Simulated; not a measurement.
# Fermi surface of LiMg₃ (space group Fm-3m, No. 225)

```
Li Mg
1.0
     0.00000    3.48369    3.48369
     3.48369    0.00000    3.48369
     3.48369    3.48369    0.00000
Li Mg
1 3
Direct
  0.50000 0.50000 0.50000
  0.00000 0.00000 0.00000
  0.25000 0.25000 0.25000
  0.75000 0.75000 0.75000
```

Theory: DFT PBEsol, scalar-relativistic, plane waves, PAW; levels and slopes on a dense k mesh at the converged density. No spin polarisation. The levels come from a k mesh of 30×30×30 points. The geometry was not relaxed. The cell comes from a database of computed structures, not from a measurement.

## 1. The sheets

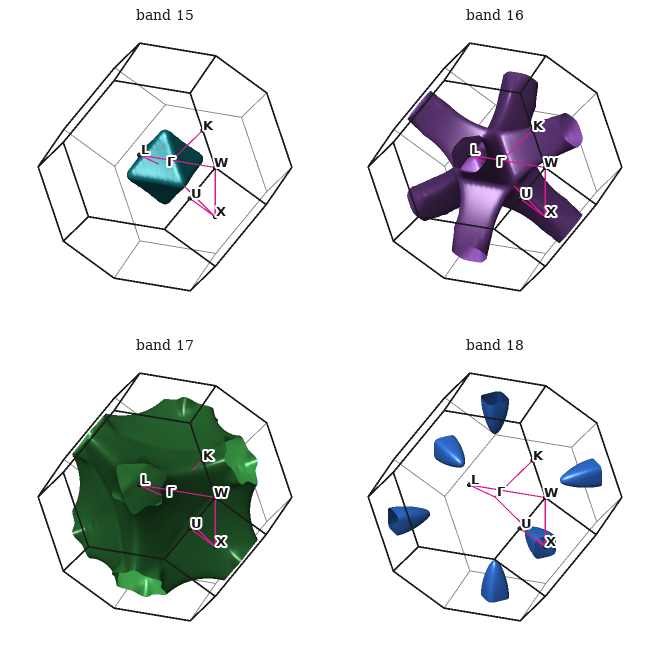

Fermi surface of this crystal. Each panel holds one band. The brighter face of a sheet looks towards empty states.

Q: What does each sheet look like, and where are the electron and hole pockets?

A: Four bands cross the Fermi level; this is a three-dimensional metal.

Band 15: one hole pocket centred at Γ (2.2 % of the zone).
Band 16: an open hole network that joins neighbouring zones in all directions (13 % of the zone).
Band 17: a multiply connected open sheet, with filled and empty regions both running through the repeated zones in all directions (the band is filled at X and empty at Γ and L).
Band 18: three electron pockets centred at X (each 0.48 % of the zone).
A pocket cut by a face of the zone is counted once with the part on the opposite face.

## 2. Cuts and bands

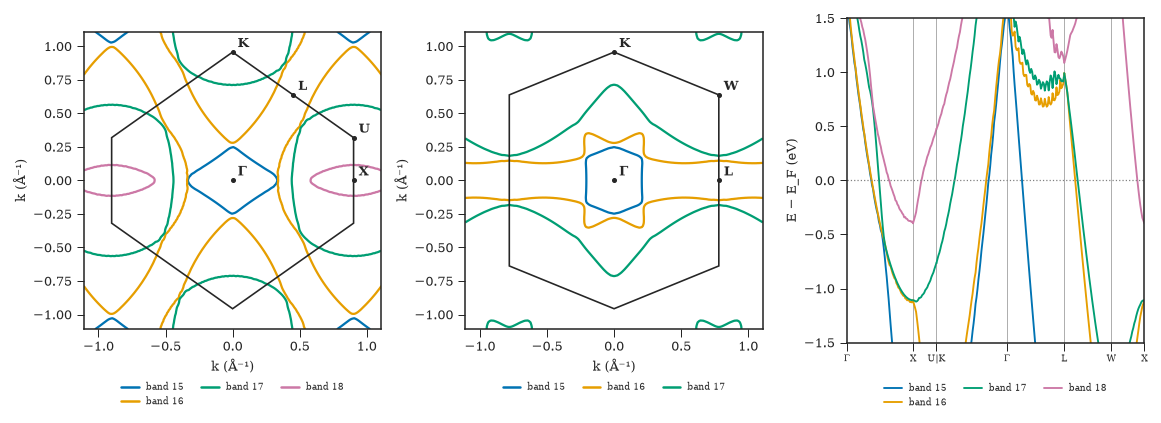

This crystal: cuts through the Fermi surface in the plane through Γ, X and L and the plane through Γ, L and W, and the bands that cross the Fermi level.

Q: For each band, read its level at the labelled points (eV from the Fermi level).

A:
```json
{"band": "band 15", "Γ": "above", "X": "below", "L": "below"}
{"band": "band 16", "Γ": "above", "X": "−1.11", "L": "+0.99"}
{"band": "band 17", "Γ": "above", "X": "−1.11", "L": "+0.99"}
{"band": "band 18", "Γ": "above", "X": "−0.40", "L": "+1.09"}
```

Negative values are filled states; "above" and "below" lie outside the plotted window.

## 3. Weight on the atoms

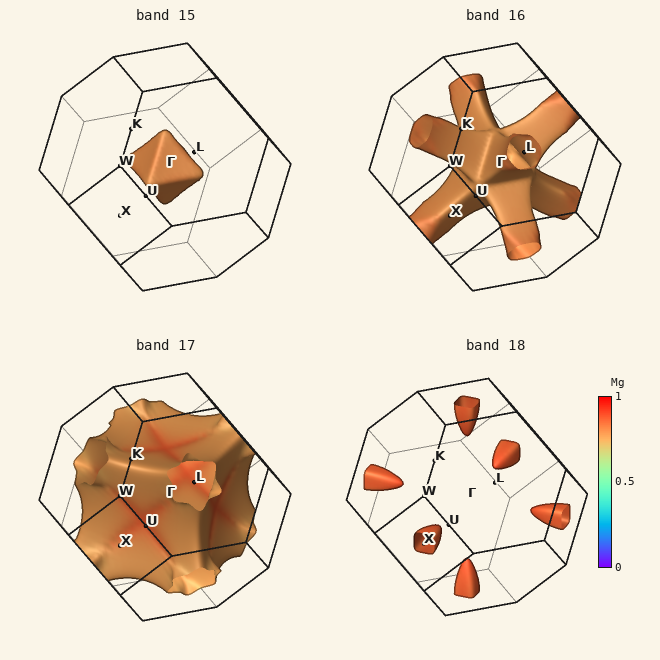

Fermi surface of this crystal, coloured by the weight of the states on Mg (Voronoi cells).

Q: How much Mg character do the sheets have, and what else?

A: Band 15: Mg (79 %) and Li (21 %). Band 16: Mg (78 %) and Li (22 %). Band 17: Mg (78 %) and Li (22 %). Band 18: Mg (86 %) and Li (14 %).

## 4. Quantum oscillations

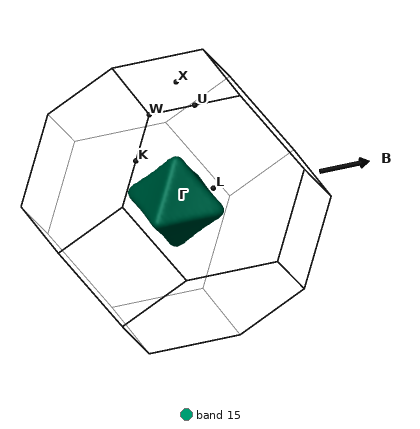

A band of this crystal with a closed pocket at the Fermi level (other bands may have more); the arrow B points along ⟨110⟩. One band is drawn. The brighter face of a sheet looks towards empty states. Conventional cell: a = 6.97 Å, b = 6.97 Å, c = 6.97 Å, α = 90.00°, β = 90.00°, γ = 90.00°.

Q: Estimate the largest cross-section normal to ⟨110⟩, and the quantum-oscillation frequency for a field along ⟨110⟩, of the pocket of band 15 at Γ.

A: The hole pocket of band 15 at Γ: about 0.18 Å⁻², so F = ħA/2πe ≈ 1.9 kT; it holds 0.043 holes per cell.

## 5. Speeds

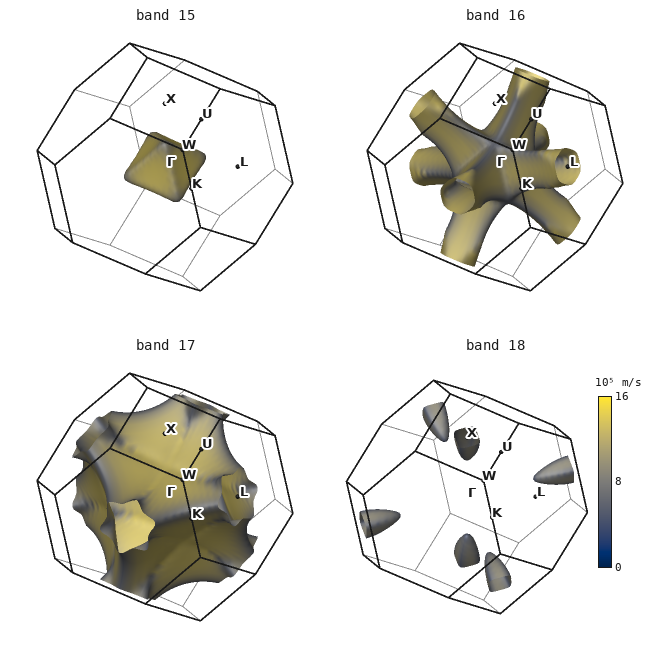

Fermi surface of this crystal, coloured by the Fermi speed.

Q: How fast are the electrons on each sheet?

A: Band 15: 9.2 to 13 × 10⁵ m/s over most of the sheet, 12 × 10⁵ m/s on average over states. Band 16: 6.1 to 13 × 10⁵ m/s over most of the sheet, 10 × 10⁵ m/s on average over states. Band 17: 6.1 to 13 × 10⁵ m/s over most of the sheet, 10 × 10⁵ m/s on average over states. Band 18: 5.5 to 9.0 × 10⁵ m/s over most of the sheet, 7.5 × 10⁵ m/s on average over states.

Necks and pockets thinner than about two mesh steps aren't resolved, so separate pockets may in truth be joined.

Cost: 56 s on 1 thread of Arm Neoverse V2, with other jobs on the host, peak memory 0.86 GiB.
